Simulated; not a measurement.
**Single-point calculation of HfO$_{2}$**

HfO$_{2}$ (Cm, 3 atoms in the cell), computed with DFT r2SCAN, scalar-relativistic, plane waves, PAW, no spin polarisation.

The structure derives from an entry of the Crystallography Open Database. It belongs to a series of runs on one base structure; here: atom 2 (O) moved by (-0.300, +0.000) A along [1 1 0] and z. Figures and captions count atoms from 1; the log counts them from 0 in places.

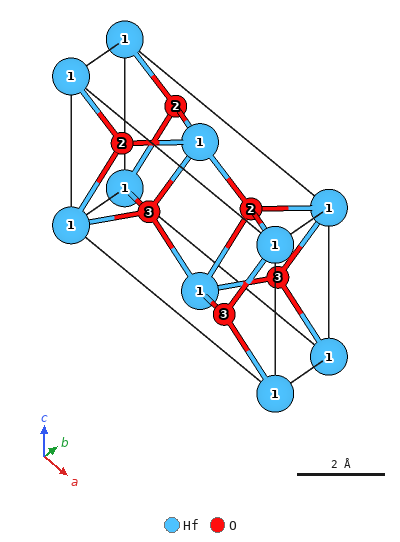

The structure (ball-and-stick view of the cell 2 times as large as that of the calculation, set on its symmetry axes, seen slightly off an axis; atoms are numbered from 1 in the order of the input). An atom can appear more than once, as a periodic image.

**The input**
```yaml
crystal:
  lattice:
    - [0.0, 2.5291609878, 2.5291609878]
    - [2.5291609878, 0.0, 2.5291609878]
    - [2.5291609878, 2.5291609878, 0.0]
  atoms:
    - { symbol: Hf, position: [0.0, 0.0, 0.0] }
    - { symbol: O, position: [0.25, 0.25, 0.1661255312] }
    - { symbol: O, position: [0.75, 0.75, 0.75] }
basis:
  ecutwfc: 500
kpoints:
  mp_grid: { grid: [8, 8, 8] }
hamiltonian:
  xc: r2scan
scf:
  occupations: { method: gaussian, width: 0.05 }
output:
  forces: true
  stress: true
  eigenvalues: true
  write_density: true
  write_potential: true
  elf: true
  volumetric_format: npy
```

Hardware: 2 threads of Oxide Virtual Turin-like (Zen 5), 32 GiB of memory available, shared host.

Run as:
```bash
dft run input.yaml --threads 2 --pin off --max-ram 5120MiB --backend cpu --events-out ev --progress --plain --runs-dir out
```

**Output**
```
Engine: dft, x86_64-unknown-linux-gnu
Pseudopotentials: kind: paw
Pseudopotential: Hf, paw, valence charge 26, recommended cutoff 500 eV (meta_gga), Hf.paw
Pseudopotential: O, paw, valence charge 6, recommended cutoff 500 eV (meta_gga), O.paw
Functional definition: r2SCAN
  parameter k0 = 0.174
  parameter k1 = 0.065
  parameter a1 = 4.9479
  exchange = r2scan_x(k0 = k0, k1 = k1, a1 = a1)
  correlation = r2scan_c
Crystal: 3 atoms, lattice volume = 32.356 Å³
Basis set: ecut = 500 eV, 869 PW (Γ), exchange–correlation on 108×108×108 points (64 copies of the dense FFT grid, shifted against one another)
Bands: 23, of which v1, the nominal top of the filled ones, is band 19 counted from 1 (18 counted from 0)
Symmetry: 2 space group operations
Space group: Cm (ITA 8), of the structure as read, at distance tolerance 3.2e-5 Å
k-points: 150 of 512 (time reversal used)
Non-local potential: Hf, projectors of the file, l = 0: 3, l = 1: 2, l = 2: 2, l = 3: 3
Non-local potential: O, projectors of the file, l = 0: 2, l = 1: 2, l = 2: 1
PAW form: soft (Blöchl's): semilocal exchange-correlation on the pseudo side does not see the compensation charge
PAW frozen core: Hf, regenerated for the run's functional (the file was generated under x = pbe(κ = 0.804, μ = 0.2195149727645171), c = pbe(β = 0.06672455060314922))
PAW frozen core: O, regenerated for the run's functional (the file was generated under x = pbe(κ = 0.804, μ = 0.2195149727645171), c = pbe(β = 0.06672455060314922))
PAW one-centre angular grid: Hf, 974 points (default); XC on 160 Gauss nodes
PAW one-centre angular grid: O, 302 points (default); XC on 160 Gauss nodes
Initial density: superposition of atomic densities (neutral atoms: chi_scale 0, normalization atom), corrected by the library's trained network
Initial wavefunctions: pseudopotential atomic-orbital guess
Functional: x = r2scan, c = r2scan; τ floored in thin density (d = 2e-4 eV/Å³)
SCF iter   1: F=—  HF=-16875.564845 eV  |F-HF|=—  |Δ(HF+E_count)|=         —  Δρ=1.17e-2  dr2=4.04e-2  dr2_τ=2.35e-1  ethr=1.77e-3  ⟨swp⟩=4.9  Hψ=12897  notcnv=0
preconditioner: auto → none  [insulator: Δε(μ)=4.536 eV  Ē_g=19.229 eV  σ=0.050 eV  W_gap=1.00  n_scr=14 (ndim 8)  ℏωp=39.2 eV  f_vac=0.060  D(μ)=0.00/eV (n_scr^D=0)  ε∞_Penn≈5.1]
SCF iter   2: F=—  HF=-16875.631326 eV  |F-HF|=—  |Δ(HF+E_count)|=   6.65e-2  Δρ=6.20e-3  dr2=3.73e-3  dr2_τ=2.49e-3  ethr=1.06e-4  ⟨swp⟩=2.1  Hψ=8117  notcnv=0
SCF iter   3: F=—  HF=-16875.631197 eV  |F-HF|=—  |Δ(HF+E_count)|=   1.29e-4  Δρ=2.59e-3  dr2=9.42e-4  dr2_τ=1.46e-4  ethr=9.81e-6  ⟨swp⟩=2.0  Hψ=5700  notcnv=0
SCF iter   4: F=—  HF=-16875.631470 eV  |F-HF|=—  |Δ(HF+E_count)|=   2.73e-4  Δρ=1.57e-3  dr2=5.71e-4  dr2_τ=8.73e-5  ethr=2.48e-6  ⟨swp⟩=2.0  Hψ=6079  notcnv=0
SCF iter   5: F=—  HF=-16875.631295 eV  |F-HF|=—  |Δ(HF+E_count)|=   1.76e-4  Δρ=2.85e-4  dr2=2.39e-5  dr2_τ=1.85e-6  ethr=1.50e-6  ⟨swp⟩=2.0  Hψ=5425  notcnv=0
SCF iter   6: F=—  HF=-16875.631294 eV  |F-HF|=—  |Δ(HF+E_count)|=   4.08e-7  Δρ=1.58e-4  dr2=6.97e-6  dr2_τ=1.03e-6  ethr=6.29e-8  ⟨swp⟩=2.0  Hψ=5759  notcnv=0
SCF iter   7: F=—  HF=-16875.631293 eV  |F-HF|=—  |Δ(HF+E_count)|=   1.50e-6  Δρ=5.67e-5  dr2=8.52e-7  dr2_τ=7.22e-8  ethr=1.84e-8  ⟨swp⟩=2.0  Hψ=4276  notcnv=0
SCF iter   8: F=-16875.631293 eV  HF=-16875.631293 eV  |F-HF|=5.89e-8  |Δ(HF+E_count)|=   2.21e-8  Δρ=1.46e-5  dr2=7.14e-8  dr2_τ=8.43e-9  ethr=2.63e-10  ⟨swp⟩=6.8  Hψ=24463  notcnv=0
SCF 1 converged in 8 iterations: F = -16875.631293 eV  dr2 = 7.14e-8
  greatest PAW one-centre occupation: 0.999 electrons in one spin orbital (limit 2), on the Hf atom at site 0 (counted from 0), in its partial waves of l = 3
SCF converged after 8 iterations
Free energy (F): -16875.631293 eV
Harris-Foulkes:  -16875.631293 eV  (|F-HF|=5.89e-8)
Internal energy: -16875.631293 eV  (E = F + TS)
E sigma→0 (E₀):  -16875.631293 eV
Fermi energy:    18.078286 eV
--- Per-component energies (eV) ---
  E_band       = 32.634827
  E_kinetic    = 777.314058
  E_local      = -5753.558685  (includes V_loc(G=0)·N_el)
  E_nonlocal   = -1152.045733
  E_hartree    = 2644.870766
  E_xc         = -431.583178
  E_vxc        = -506.063069  (∫ρ·V_xc dr)
  E_paw        = -7271.760264  (= ΣΔE_a)
  E_vpaw       = 1349.655992  (= ΣTr[D̂ρ^β])
  E_aug_tail   = 0.002074  (compensation charges beyond the density's cutoff)
  E_vtau       = 27.593907  (kinetic-family band-sum trace: ∫τ·v_τ [+ j·A + Jᵃ·Aᵃ] dr)
  E_ewald      = -5689.127971
  E_core_change = 0.257640  (= ΣΔE_core)
  E_smearing   = -0.000000  (= −TS)
  E_closure    = -0.000000  (closes the sum)
  Σ components = -16875.631293   (vs F -16875.631293, Δ=0.00e0)
--- Forces (eV/Å), atoms counted from 1 ---
  atom   1  Hf    -0.85190400    -0.85190400    -1.13596130
  atom   2  O      2.77253870     2.77253870     1.35182934
  atom   3  O     -1.92070520    -1.92070520    -0.21593143
  max |Σ_I F_I| component: 7.05e-5 eV/Å
--- Stress (GPa, compression-positive) ---
        9.215837       2.196930       9.277405
        2.196930       9.215837       9.277405
        9.277410       9.277410       5.618226
  P = ⅓ Tr σ = 8.0166 GPa (80.166 kbar)
--- Band table (eV; the first three rows and the last of 150) ---
  k-point 0: bands = ["-46.6811", "-14.6180", "-14.5710", "-14.5420", "-4.0772", "-1.1210", "4.9477", "4.9649", "4.9691", "5.0001", "5.0362", "5.0731", "5.2373", "10.0773", "10.1466", "10.7603", "14.8284", "15.1640", "15.2613", "20.3854", "20.5794", "21.9298", "26.0908"]
  k-point 1: bands = ["-46.6790", "-14.6809", "-14.5799", "-14.5488", "-3.9211", "-1.2197", "4.9502", "4.9686", "4.9721", "4.9948", "5.0305", "5.0730", "5.2065", "10.1903", "10.2309", "11.1052", "14.4857", "15.0003", "15.0665", "20.5134", "20.7988", "22.6578", "25.3963"]
  k-point 2: bands = ["-46.6738", "-14.8288", "-14.5995", "-14.5651", "-3.5777", "-1.3982", "4.9559", "4.9762", "4.9802", "4.9841", "5.0180", "5.0731", "5.1510", "10.4087", "10.4877", "11.8283", "13.8813", "14.6494", "14.7435", "20.7280", "21.1453", "23.8382", "24.5235"]
  k-point 149: bands = ["-46.6644", "-15.1634", "-14.6552", "-14.6061", "-2.3794", "-1.8219", "4.9567", "4.9662", "4.9854", "5.0062", "5.0144", "5.0270", "5.0376", "11.5149", "12.1813", "12.2356", "13.2009", "13.3587", "13.8822", "20.8436", "21.3765", "22.8044", "24.5324"]
```

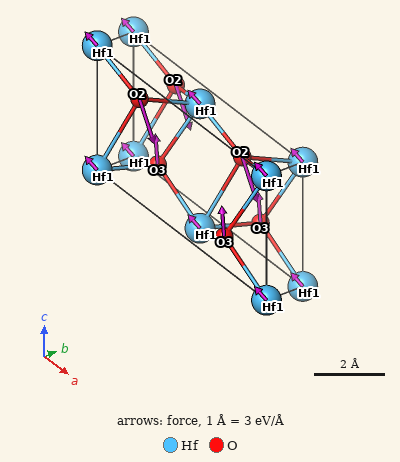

Forces on the atoms as pink arrows (ball-and-stick view of the cell 2 times as large as that of the calculation, set on its symmetry axes, seen slightly off an axis; atoms are numbered from 1 in the order of the input). The largest act on O2 (4.15 eV/Å); O3 (2.72 eV/Å); Hf1 (1.66 eV/Å). The geometry is not a stationary point of this energy.

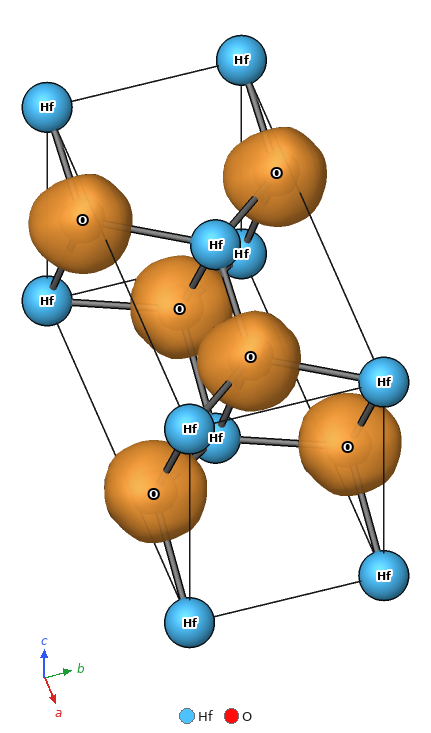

Isosurface of the electron localisation function at 0.7 (orange), seen at an oblique angle. Core shells and regions of very low density are left out. Sticks mark near contacts. The outline is the cell set on symmetry axes. Profiles from the grid: Hf–O (1.95 Å): the ELF peaks at about 0.85 in the valence shell of O, 0.6 Å from its nucleus, and drops to about 0.25 between the two atoms. Hf–O (2.19 Å): the ELF peaks at about 0.80 in the valence shell of O, 0.6 Å from its nucleus, and drops to about 0.15 between the two atoms. In a PAW calculation such maps are meaningful between the atoms, not at the nuclei.

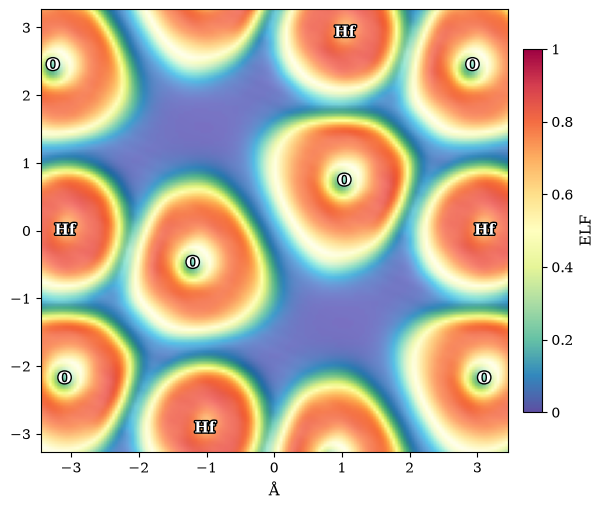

ELF on the (010) plane of the conventional cell. Atoms in the plane: Hf and O. Hf–O (1.95 Å): the ELF peaks at about 0.85 in the valence shell of O, 0.6 Å from its nucleus, and drops to about 0.25 between the two atoms. Hf–O (2.19 Å): the ELF peaks at about 0.85 in the valence shell of O, 0.6 Å from its nucleus, and drops to about 0.15 between the two atoms. The strong features right at Hf lie inside the PAW spheres (semicore, d or f shells) and say nothing about bonding.

**Key numbers**

```tsv
quantity	value
outcome	converged
space group (tolerance 0.01 Å)	Cm (8)
electrons treated	38
free energy	−16875.6313 eV
Fermi energy	18.078 eV
gap on the k-point mesh	4.38 eV
pressure	8.02 GPa
largest force (length of the vector)	4.147 eV/Å
wall time	13 s (CPU time 25 s)
peak memory	0.57 GiB
```

**Notes**

Spin–orbit coupling is left out, which matters for Hf. The cell is under a pressure of 8.0 GPa at this level, so it is not at its equilibrium volume.
